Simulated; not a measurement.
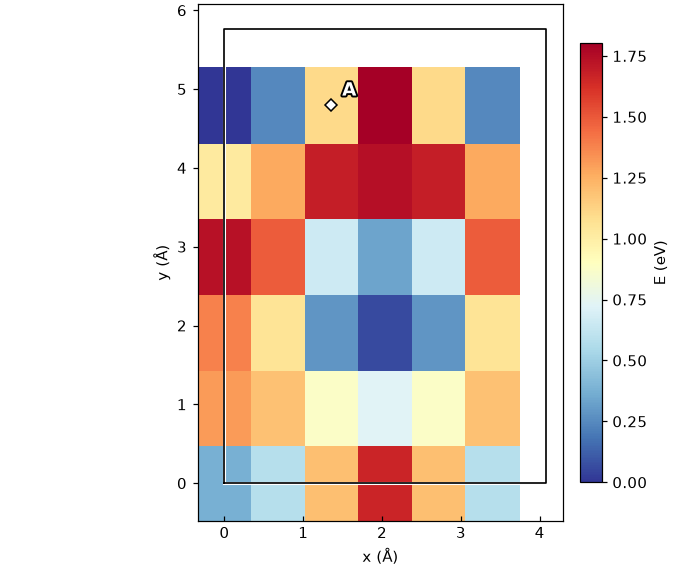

H on a Ge(110) slab cut from the Fd-3m phase, its upper half relaxed before the scan (6 atoms of substrate and one adsorbate in a 1 × 1 cell). 
- H is moved over the surface cell; relaxed at each place: the height of the adsorbate's atoms; substrate rigid; the origin of the map has the adsorbate above Ge5.
- Places are given modulo a cell vector. The map is drawn in real space over the plane of the surface.
- Grid: 6 × 6 points; 24 points were computed and 12 follow by symmetry.
- Energies: eV, counted from the lowest grid point.
- At some places the adsorbate sinks to or below the level of the top layer. With one adsorbate in each 1 × 1 cell, its nearest image is 4.1 Å away, so neighbouring adsorbates interact.
- The calculation used DFT PBE, scalar-relativistic, plane waves, PAW. Settings: cutoff 420 eV, k-mesh 7×5×1, gaussian smearing 0.1 eV, no spin polarisation.

In the figure: one coloured cell a grid point, the outline of one cell of the plane, the point A.

### Which way does the force act at A, and how strong is it?

A, at (2/6, 5/6) of the cell vectors, is not a stationary point. The computed force is 1.7 eV/Å in the plane, pointing left in the picture (components −1.7 and 0.4 eV/Å).

PAW datasets: the set soft_1.

Time and hardware: the run behind this (7 atoms in its input) needed 20 min on 4 threads of Arm Neoverse V1. Command: `dft run input.yaml --threads 4 --pin off --max-ram 12288MiB --backend cpu --events-out ev --progress --plain --runs-dir out`. The host was shared, so the time is rough. The program was a development build.
